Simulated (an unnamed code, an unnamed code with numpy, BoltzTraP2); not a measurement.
# Band extrema and thermoelectric coefficients of RaF2, part 2 of 2

Wanted: the gap, valleys, effective masses and constant-relaxation-time transport of RaF2.

unnamed code; DFT PBEsol, scalar-relativistic, plane waves, PAW.

So far. Step 3 (Run at the given cell): The run ends at a pressure of -0.96 GPa. Step 4 (Band mesh and path): On this path the gap is indirect, 5.94 eV, with the valence top between K and Γ and the conduction bottom at Γ. The least direct gap is 6.11 eV.

The database entry behind the starting cell is an old determination (1936), so it need not match the best structure at ambient conditions.

**7. Effective masses**

Central differences along 13 directions give the curvature at each extremum. Two step lengths are used, which the caption names.

input.yaml

```yaml
crystal:
  lattice:
    - [0.0, 3.184, 3.184]
    - [3.184, 0.0, 3.184]
    - [3.184, 3.184, 0.0]
  atoms:
    - { symbol: Ra, position: [0.0, 0.0, 0.0] }
    - { symbol: F, position: [0.25, 0.25, 0.25] }
    - { symbol: F, position: [0.75, 0.75, 0.75] }
kpoints:
  mp_grid: { grid: [6, 6, 6] }
hamiltonian:
  xc: pbesol
scf:
  occupations: { method: gaussian, width: 0.01 }
  n_extra_bands: 9
output:
  eigenvalues: true
  eigenstates:
    kpoints:
      - [0.0, 0.0, 0.0]
      - [0.0, 0.004053995, 0.004053995]
      - [0.004053995, 0.0, 0.004053995]
      - [0.004053995, 0.004053995, 0.0]
      - [0.002866607, 0.002866607, 0.005733214]
      - [-0.002866607, 0.002866607, 0.0]
      - [0.002866607, 0.005733214, 0.002866607]
      - [-0.002866607, 0.0, 0.002866607]
      [... 98 more points cut here ...]
checkpoint:
  read: start.run
  write: ck
  compress: false
  write_wavefunctions: false
  write_every: 100000
```

Command:

```console
$ dft run input.yaml --threads 4 --pin off --max-ram 9216MiB --backend cpu --events-out ev --progress --plain --runs-dir out
```

Numbers of over 12 decimals in the logs are rounded to 6 here.

Output:

```text
[...]
Crystal: 3 atoms, lattice volume = 64.558 Å³
Basis set: ecut = 540 eV, 1837 PW (Γ)
Bands: 26, of which v1, the nominal top of the filled ones, is band 17 counted from 1 (16 counted from 0)
Symmetry: 48 space group operations
[...]
k-points: 16 of 216
[...]
SCF iter   3: F=-16792.041653 eV  HF=-16792.041653 eV  |F-HF|=4.37e-11  |Δ(HF+E_count)|=  2.15e-10  Δρ=6.03e-7  dr2=2.77e-10  ethr=3.84e-12  ⟨swp⟩=1.0  Hψ=1072  notcnv=0
SCF 1 converged in 3 iterations: F = -16792.041653 eV  dr2 = 2.77e-10
[...]
SCF converged after 3 iterations
Free energy (F): -16792.041653 eV
[...]
Internal energy: -16792.041653 eV  (E = F + TS)
E sigma→0 (E₀):  -16792.041653 eV
Fermi energy:    7.622459 eV
[...]
--- Band table (eV; the first three rows and the last of 16) ---
  k-point 0: bands = [... 13 lower, 3.1845, 4.4930, 4.4930, 4.4930, 10.6069, 14.3775, 14.3775, 16.4907, ... 5 higher]
  k-point 1: bands = [... 13 lower, 3.4773, 4.2962, 4.4855, 4.4855, 11.2816, 14.2844, 14.2844, 16.0760, ... 5 higher]
  k-point 2: bands = [... 13 lower, 3.9367, 4.1174, 4.5019, 4.5019, 12.5994, 14.1958, 14.1958, 14.9489, ... 5 higher]
  k-point 15: bands = [... 13 lower, 4.2838, 4.3145, 4.3770, 4.4455, 12.0357, 14.3666, 15.1077, 15.6390, ... 5 higher]
```

Run time: 2.8 s. Hardware: 4 threads of Arm Neoverse V1, shared host; peak memory 0.46 GiB.

This step gave:

* gap: 5.941 eV
* least direct gap at the extrema: 6.114 eV

Principal masses from central differences at 0.008 and 0.03 1/Å; none where several bands meet, where no mass tensor could be fitted or where the gap at the point is too small for a parabola. Band extrema:

| band | point | k1 | k2 | k3 | valleys in the zone | degeneracy | E - E_VBM (eV) | direct gap there (eV) | m1 (m_e) | m2 (m_e) | m3 (m_e) | DOS mass of one valley (m_e) | conductivity mass (m_e) | non-parabolicity (1/eV) |
| --- | --- | --- | --- | --- | --- | --- | --- | --- | --- | --- | --- | --- | --- | --- |
| conduction | Γ | 0 | 0 | 0 | 1 | 1 | 5.941 | 6.114 | 0.412 | 0.412 | 0.412 | 0.412 | 0.412 | - |
| valence | Γ-K 0.65 | 0 | 0.2442 | -0.2442 | 12 | 1 | 0 | 8.042 | 2.44 | 3.02 | 7.57 | 3.82 | 3.43 | - |

Cartesian directions of the cell. Directional masses, by row:

```
      band     point  branch from the edge  offset from the edge (eV)  m along 100 (m_e)  m along 010 (m_e)  m along 001 (m_e)  m along 110 (m_e)  m along 101 (m_e)  m along 011 (m_e)  m along 111 (m_e)
conduction         Γ                     1                          0              0.412              0.412              0.412              0.412              0.412              0.412              0.412
   valence  Γ-K 0.65                     1                          0               3.02               3.69               3.69               3.32               3.32               7.58               5.04
```

The band alignment (eV, zero at the valence-band maximum):

```csv
,energy (eV)
conduction Γ,5.94
valence Γ-K 0.65,0.00
```

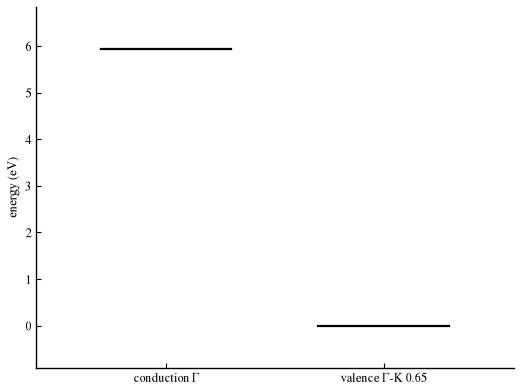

Band alignment.

The refined gap is 5.941 eV, 28 meV under the value on the ground-state mesh, which misses an extremum. Spin–orbit coupling is left out, and with these heavy atoms it can move the edges and change the masses.

**8. Transport from the interpolated bands**

The bands are interpolated by star functions and summed on a fine mesh. With rigid bands and one relaxation time τ, the Seebeck coefficient is free of τ and the conductivities scale with it.

This step: DFT PBEsol, scalar-relativistic, plane waves, PAW (unnamed code with numpy post-processing).

This step gave:

| Item | Value |
| --- | --- |
| hole density-of-states mass at 300 K | 23.3 m_e, all valleys |
| electron density-of-states mass at 300 K | 0.415 m_e, all valleys; rough where light |
| gap used | 5.941 eV |

Rigid bands, constant relaxation time; rows that the mesh does not resolve are left out; x, y and z agree. Transport, by row, the first 40 of 48 rows:

| T (K) | doping (cm^-3, + holes) | mu - E_VBM (eV) | S x (uV/K) | sigma/tau x (1/(Ω m s)) | kappa_e/tau x (W/(m K s)) | S² sigma/tau x (W/(m K² s)) | R_H, B along z (cm³/C) | Lorenz number (1e-8 V²/K²) | conductivity mass (m_e) | minority/majority carriers | mean S with tau ~ 1/DOS (uV/K) |
| --- | --- | --- | --- | --- | --- | --- | --- | --- | --- | --- | --- |
| 200 | -1.00e21 | 6.73 | -9.5 | 5.39e19 | 2.63e14 | 4.87e9 | -0.00624 | 2.44 | 0.522 | 3.70e-170 | -4 |
| 200 | -3.00e20 | 6.317 | -19 | 1.85e19 | 9.00e13 | 6.69e9 | -0.0208 | 2.44 | 0.458 | 3.20e-159 | -11.3 |
| 200 | -1.00e20 | 6.125 | -38.7 | 6.52e18 | 3.08e13 | 9.75e9 | -0.0622 | 2.36 | 0.432 | 6.40e-154 | -25.2 |
| 200 | -3.00e19 | 6.022 | -82 | 2.00e18 | 8.82e12 | 1.35e10 | -0.208 | 2.2 | 0.422 | 8.60e-151 | -57.9 |
| 200 | -1.00e19 | 5.974 | -147.4 | 6.72e17 | 2.74e12 | 1.46e10 | -0.625 | 2.04 | 0.419 | 4.10e-149 | -112.4 |
| 200 | -3.00e18 | 5.942 | -237.8 | 2.03e17 | 7.77e11 | 1.15e10 | -2.08 | 1.92 | 0.417 | 8.80e-148 | -196.1 |
| 200 | -1.00e18 | 5.92 | -328.4 | 6.76e16 | 2.54e11 | 7.29e9 | -6.24 | 1.88 | 0.417 | 9.50e-147 | -284.2 |
| 200 | -1.00e17 | 5.879 | -524.9 | 6.76e15 | 2.51e10 | 1.86e9 | -62.4 | 1.86 | 0.417 | 1.00e-144 | -479.4 |
| 200 | 1.00e17 | 0.165 | 1035 | 7.04e14 | 2.30e9 | 7.54e8 | 54.4 | 1.63 | 4 | 1.00e-144 | 973.5 |
| 200 | 1.00e18 | 0.1253 | 836.2 | 7.04e15 | 2.30e10 | 4.92e9 | 5.44 | 1.63 | 4 | 1.00e-146 | 775.1 |
| 200 | 3.00e18 | 0.1063 | 741.5 | 2.11e16 | 6.90e10 | 1.16e10 | 1.81 | 1.63 | 4 | 1.20e-147 | 680.4 |
| 200 | 1.00e19 | 0.0855 | 637.8 | 7.04e16 | 2.30e11 | 2.86e10 | 0.544 | 1.63 | 4 | 1.00e-148 | 576.8 |
| 200 | 3.00e19 | 0.0665 | 543.3 | 2.11e17 | 6.89e11 | 6.23e10 | 0.181 | 1.63 | 4.01 | 1.20e-149 | 482.3 |
| 200 | 1.00e20 | 0.0455 | 440 | 7.02e17 | 2.30e12 | 1.36e11 | 0.0543 | 1.63 | 4.01 | 1.00e-150 | 379.3 |
| 200 | 3.00e20 | 0.0258 | 346.7 | 2.10e18 | 6.86e12 | 2.52e11 | 0.0181 | 1.64 | 4.03 | 1.10e-151 | 286.9 |
| 200 | 1.00e21 | 0.0025 | 247.3 | 6.86e18 | 2.26e13 | 4.20e11 | 0.00537 | 1.64 | 4.11 | 8.40e-153 | 190.4 |
| 300 | -1.00e21 | 6.729 | -13 | 5.39e19 | 3.93e14 | 9.10e9 | -0.00624 | 2.43 | 0.523 | 2.50e-113 | -5.6 |
| 300 | -3.00e20 | 6.316 | -28.5 | 1.85e19 | 1.33e14 | 1.50e10 | -0.0208 | 2.4 | 0.458 | 7.50e-106 | -16.6 |
| 300 | -1.00e20 | 6.123 | -57.4 | 6.50e18 | 4.48e13 | 2.14e10 | -0.0623 | 2.3 | 0.434 | 3.80e-102 | -38 |
| 300 | -3.00e19 | 6.017 | -115.8 | 1.99e18 | 1.26e13 | 2.67e10 | -0.208 | 2.1 | 0.424 | 7.70e-100 | -84.4 |
| 300 | -1.00e19 | 5.964 | -191.8 | 6.69e17 | 3.93e12 | 2.46e10 | -0.625 | 1.96 | 0.421 | 1.80e-98 | -152.9 |
| 300 | -3.00e18 | 5.924 | -287.9 | 2.01e17 | 1.14e12 | 1.67e10 | -2.08 | 1.89 | 0.42 | 2.90e-97 | -244.7 |
| 300 | -1.00e18 | 5.893 | -380.3 | 6.72e16 | 3.76e11 | 9.72e9 | -6.24 | 1.86 | 0.419 | 2.90e-96 | -335.6 |
| 300 | -1.00e17 | 5.832 | -577.6 | 6.72e15 | 3.74e10 | 2.24e9 | -62.4 | 1.85 | 0.419 | 3.00e-94 | -532.3 |
| 300 | 1.00e17 | 0.265 | 1080 | 6.21e14 | 2.41e9 | 7.24e8 | 53.2 | 1.29 | 4.54 | 3.00e-94 | 1028 |
| 300 | 1.00e18 | 0.2055 | 881.1 | 6.21e15 | 2.41e10 | 4.82e9 | 5.32 | 1.29 | 4.54 | 3.00e-96 | 829.9 |
| 300 | 3.00e18 | 0.1771 | 786.5 | 1.86e16 | 7.24e10 | 1.15e10 | 1.77 | 1.29 | 4.54 | 3.40e-97 | 735.3 |
| 300 | 1.00e19 | 0.1459 | 682.7 | 6.21e16 | 2.41e11 | 2.89e10 | 0.532 | 1.29 | 4.54 | 3.00e-98 | 631.6 |
| 300 | 3.00e19 | 0.1175 | 588.1 | 1.86e17 | 7.23e11 | 6.44e10 | 0.177 | 1.3 | 4.54 | 3.40e-99 | 537 |
| 300 | 1.00e20 | 0.0861 | 484.5 | 6.20e17 | 2.41e12 | 1.45e11 | 0.0531 | 1.3 | 4.55 | 3.00e-100 | 433.6 |
| 300 | 3.00e20 | 0.0572 | 390.3 | 1.85e18 | 7.20e12 | 2.82e11 | 0.0177 | 1.3 | 4.57 | 3.30e-101 | 340.1 |
| 300 | 1.00e21 | 0.0241 | 288.1 | 6.08e18 | 2.37e13 | 5.04e11 | 0.00526 | 1.3 | 4.64 | 2.70e-102 | 239.9 |
| 400 | -1.00e21 | 6.728 | -17.3 | 5.38e19 | 5.22e14 | 1.61e10 | -0.00624 | 2.42 | 0.523 | 7.60e-85 | -7.3 |
| 400 | -3.00e20 | 6.314 | -37.9 | 1.84e19 | 1.75e14 | 2.65e10 | -0.0208 | 2.37 | 0.459 | 4.20e-79 | -22.2 |
| 400 | -1.00e20 | 6.12 | -75.1 | 6.47e18 | 5.77e13 | 3.65e10 | -0.0624 | 2.23 | 0.435 | 3.50e-76 | -50.9 |
| 400 | -3.00e19 | 6.011 | -144 | 1.98e18 | 1.61e13 | 4.11e10 | -0.208 | 2.03 | 0.426 | 2.80e-74 | -108.4 |
| 400 | -1.00e19 | 5.951 | -225.5 | 6.66e17 | 5.12e12 | 3.39e10 | -0.624 | 1.92 | 0.423 | 4.80e-73 | -184.3 |
| 400 | -3.00e18 | 5.901 | -324.2 | 2.00e17 | 1.50e12 | 2.11e10 | -2.08 | 1.87 | 0.422 | 6.70e-72 | -280.1 |
| 400 | -1.00e18 | 5.861 | -417.4 | 6.68e16 | 4.97e11 | 1.16e10 | -6.24 | 1.86 | 0.422 | 6.50e-71 | -372.3 |
| 400 | -1.00e17 | 5.781 | -615.1 | 6.68e15 | 4.95e10 | 2.53e9 | -62.4 | 1.85 | 0.422 | 6.60e-69 | -569.6 |

Mean of the diagonal. Table of Seebeck coefficient by p-type doping:

| p-type doping (cm^-3) | 200 K (μV/K) | 300 K (μV/K) | 400 K (μV/K) |
| --- | --- | --- | --- |
| 1.0e17 | 1035 | 1080 | 1105 |
| 1.0e18 | 836 | 881 | 906 |
| 3.0e18 | 742 | 786 | 812 |
| 1.0e19 | 638 | 683 | 708 |
| 3.0e19 | 543 | 588 | 613 |
| 1.0e20 | 440 | 484 | 510 |
| 3.0e20 | 347 | 390 | 415 |
| 1.0e21 | 247 | 288 | 312 |

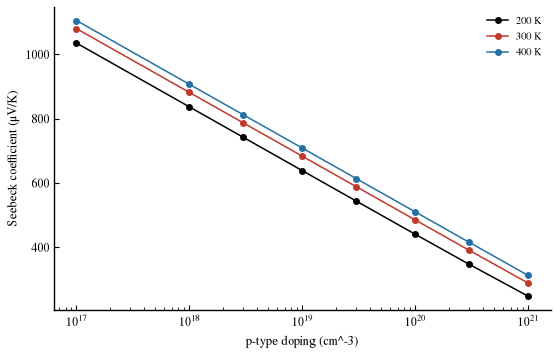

Seebeck coefficient, plotted against p-type doping.

The density of states has structure finer than the step of the table below, so its rows give means over 0.5 eV, whole bins alone (the curve runs from -1.5 to 7.42 eV). Peaks (eV: height): -1.02: 9.51, -0.34: 11.0, -0.10: 20.0.

Density of states against energy, zero at the valence-band maximum; means over each step:

```csv
energy (eV),density of states (states/eV/cell)
-1.0,7.50
-0.5,7.17
0.0,7.59
0.5,0
1.0,0
1.5,0
2.0,0
2.5,0
3.0,0
3.5,0
4.0,0
4.5,0
5.0,0
5.5,0
6.0,0.0283
6.5,0.107
7.0,0.237
```

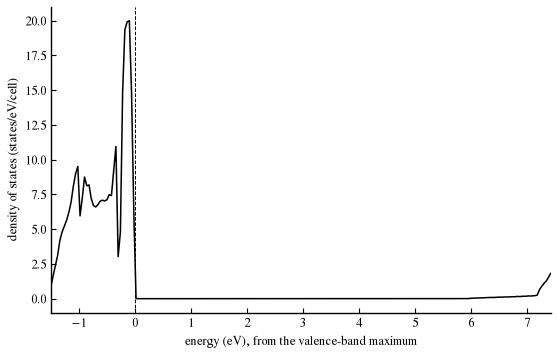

Density of states against energy.

Settings: bands on 16×16×16 points, 940 star functions (5 a point), sums on 99×99×99; no shift of the gap.

The thermal density-of-states mass of electrons, 0.41 mₑ, agrees with 0.41 mₑ from the curvature and the valley count.

**9. BoltzTraP2**

A public code on the same bands checks the own sums.

This step: DFT PBEsol, scalar-relativistic, plane waves, PAW; rigid bands, constant relaxation time (BoltzTraP2 26.3.1).

Command:

```console
$ btp2 -vv -n 4 interpolate -m 5 -e -0.18 -E 0.18 boltztrap.boltztrap
$ btp2 -vv -n 4 integrate interpolation.bt2 200:401:100
```

Output:

```text
[... loader messages cut ...]
INFO    │ successfully loaded a VASP calculation
INFO    │ Fermi energy: 0.280634
INFO    │ Number of independent second-order linear response tensors: 1
INFO    │ Nvalence (before BANDANA) = 34.0
INFO    │ BANDANA output
INFO    │ 11 0.113355 0.134948 True
INFO    │ 12 0.117029 0.156328 True
INFO    │ 13 0.117029 0.158688 True
INFO    │ 14 0.136788 0.165116 True
INFO    │ 15 0.159919 0.169324 True
INFO    │ 16 0.160338 0.171469 True
INFO    │ 17 0.389797 0.497817 True
INFO    │ Nvalence (after BANDANA chops off low and high lying bands) = 12.0
INFO    │ there are 145 irreducible k points in the input
INFO    │ 725 irreducible k points have been requested
INFO    │ 48 unique rotations
INFO    │ 34800 total k points in the sphere
INFO    │ 894 irreducible k points have been generated
INFO    │ the interpolation took 0.215 s
INFO    │ about to save the results to <dir>
INFO    │ saving the results took 0.0591 s
INFO    │ successfully loaded a BT2 calculation
INFO    │ Fermi energy: 0.280634
INFO    │ sucessfully loaded interpolation.bt2
INFO    │ rebuilding the bands took 0.402 s
INFO    │ computing the DOS took 0.338 s
INFO    │ smoothing the DOS took 0.00123 s
INFO    │ Temperatures: [200. 300. 400.]
INFO    │ Fermi level from DFT: 0.280634
INFO    │ Refined Fermi level: 0.280701
INFO    │ Intrinsic chemical potential for each T: [0.28070065 0.28070065 0.28070065]
INFO    │ Chemical potentials: [0.12525937 0.12557595 0.12589253 ... 0.48521199 0.48552857 0.48584515]
INFO    │ computing the FD moments took 0.491 s
INFO    │ trace output file: interpolation.trace
INFO    │ conductivity/seebeck output file: interpolation.condtens
INFO    │ Hall coefficient output file: interpolation.halltens
INFO    │ JSON output file: interpolation.btj
```

Wall time 6 s (4 threads); peak memory 0.49 GiB; 6.4 s of CPU time.

Resolved: 1.6 or more steps of the interpolation mesh to the thermal or Fermi wavevector, and some 400 points in the thermal shell; interpolated between the rows of .condtens and .halltens to the stated doping; x, y and z agree. Transport, by row:

```
T (K)  doping (cm^-3, + holes)  mu - E_VBM (eV)  S x (uV/K)  sigma/tau x (1/(Ω m s))  kappa_e/tau x (W/(m K s))  R_H xyz, B along z (cm³/C)  resolved by the mesh
  200                 -1.00e21            6.731       -20.6                  5.57e19                    2.48e14                    -0.00604                    no
  200                 -3.00e20            6.316        -7.3                  1.73e19                    9.62e13                     -0.0222                    no
  200                 -1.00e20            6.125         -35                  6.12e18                    3.27e13                     -0.0663                    no
  200                 -3.00e19            6.021       -82.5                  2.04e18                    8.49e12                      -0.203                    no
  200                 -1.00e19            5.974      -145.6                  6.86e17                    2.76e12                      -0.612                    no
  200                 -1.00e18             5.92      -329.9                  6.89e16                    2.56e11                       -6.12                    no
  200                  1.00e18           0.1256       835.4                  7.00e15                    2.30e10                        5.47                   yes
  200                  1.00e19           0.0859       637.2                  7.00e16                    2.31e11                       0.547                   yes
  200                  3.00e19           0.0669       542.7                  2.10e17                    6.92e11                       0.182                   yes
  200                  1.00e20           0.0458       439.4                  6.99e17                    2.30e12                      0.0546                   yes
  200                  3.00e20           0.0261       346.1                  2.09e18                    6.88e12                      0.0181                   yes
  200                  1.00e21           0.0026       246.9                  6.84e18                    2.26e13                     0.00539                   yes
  300                 -1.00e21             6.73       -18.9                  5.42e19                    3.85e14                    -0.00621                   yes
  300                 -3.00e20            6.315       -25.6                  1.81e19                    1.39e14                     -0.0213                    no
  300                 -1.00e20            6.123       -57.7                  6.34e18                    4.59e13                     -0.0638                    no
  300                 -3.00e19            6.017      -114.8                  2.00e18                    1.24e13                      -0.207                    no
  300                 -1.00e19            5.964      -191.3                  6.77e17                    3.92e12                      -0.618                    no
  300                 -1.00e18            5.893      -380.5                  6.82e16                    3.74e11                       -6.15                    no
  300                  1.00e18           0.2057       880.8                  6.19e15                    2.42e10                        5.33                   yes
  300                  1.00e19           0.1462       682.4                  6.19e16                    2.42e11                       0.533                   yes
  300                  3.00e19           0.1177       587.8                  1.86e17                    7.26e11                       0.178                   yes
  300                  1.00e20           0.0864       484.2                  6.18e17                    2.42e12                      0.0533                   yes
  300                  3.00e20           0.0574         390                  1.85e18                    7.23e12                      0.0177                   yes
  300                  1.00e21           0.0243       287.8                  6.06e18                    2.38e13                     0.00527                   yes
  400                 -1.00e21            6.729       -19.5                  5.38e19                    5.18e14                    -0.00625                   yes
  400                 -3.00e20            6.314       -36.9                  1.83e19                    1.78e14                     -0.0209                   yes
  400                 -1.00e20            6.121       -75.8                  6.40e18                    5.83e13                     -0.0631                    no
  400                 -3.00e19             6.01      -142.8                  1.98e18                    1.61e13                      -0.208                    no
  400                 -1.00e19            5.951      -224.7                  6.70e17                    5.09e12                       -0.62                   yes
  400                 -1.00e18            5.861      -416.8                  6.75e16                    4.93e11                       -6.18                   yes
  400                  1.00e18           0.2904         906                  5.45e15                    2.26e10                        5.19                   yes
  400                  1.00e19            0.211       707.8                  5.45e16                    2.28e11                       0.519                   yes
  400                  3.00e19           0.1731       613.1                  1.64e17                    6.86e11                       0.173                   yes
  400                  1.00e20           0.1314       509.4                  5.44e17                    2.29e12                      0.0518                   yes
  400                  3.00e20           0.0931       414.9                  1.63e18                    6.84e12                      0.0172                   yes
  400                  1.00e21           0.0499       311.7                  5.35e18                    2.26e13                     0.00512                   yes
```

Where its mesh resolves the carriers it lies within 6 µV/K of the own sums, in the mean over directions.

**10. What came out**

```
gap                                                      : 5.941 eV, indirect
valence-band maximum                                     : Γ–K at 0.65
conduction-band minimum                                  : Γ
electron masses (mₑ)                                     : 0.412, 0.412, 0.412
hole masses (mₑ)                                         : 2.44, 3.02, 7.57
hole valleys                                             : 12
Seebeck coefficient at 300 K, n-type 1e19 cm⁻³ (x, y, z) : -192, -192, -192 µV/K
Seebeck coefficient at 300 K, p-type 1e19 cm⁻³ (x, y, z) : 683, 683, 683 µV/K
```

What this shows: RaF2 has an indirect gap of 5.94 eV at this level, from Γ–K at 0.65 to Γ, with conductivity masses of 0.41 mₑ (from the curvature) for electrons and 3.4 mₑ for holes. The conduction valley is nearly isotropic. At 1e20 cm⁻³ and 300 K the power factor over τ is larger for holes, by a factor of 6.8; equal relaxation times are assumed, which favours heavy bands. BoltzTraP2 and the finer own interpolation differ by 0 µV/K in the median over 23 shared points, 6 at most. Between 1e17 and 1e18 cm⁻³ the Seebeck coefficient of holes falls by 198 µV/K, the (k/e) ln 10 = 198 µV/K a decade of a non-degenerate gas. At 300 K and 1e18 cm⁻³ the holes give a Lorenz number of 1.29e-8 V²/K², against 1.86e-8 for one parabolic band: bands that are flat along one direction or narrow against kT pull it down (1.49e-8 in two dimensions). Holes this heavy tend to trap themselves as small polarons, for which band transport fails. Holes in wide-gap halides tend to trap themselves and hop, and such crystals are hard to dope, so the p-type rows are formal. Semilocal functionals usually give gaps that are too small, and light masses that are too light along with them. Spin–orbit coupling is left out, which can shift and split bands of the heavier elements. Heavy hole masses rest on level differences of a few meV, which the changing plane-wave count disturbs at this cutoff; they can be off by a quarter.

[Launcher and loader lines and one remark on files are left out of these logs.]

[Logs are printed without paths, hosts, clocks, repeated set-up lines and the standing remarks that a program may print on its own settings, such as how far it seeks lower states.]

[Hosts, paths, dates, database ids (printed as entryN), source tags and the programs' standing remarks are cut or masked in the printed files.]
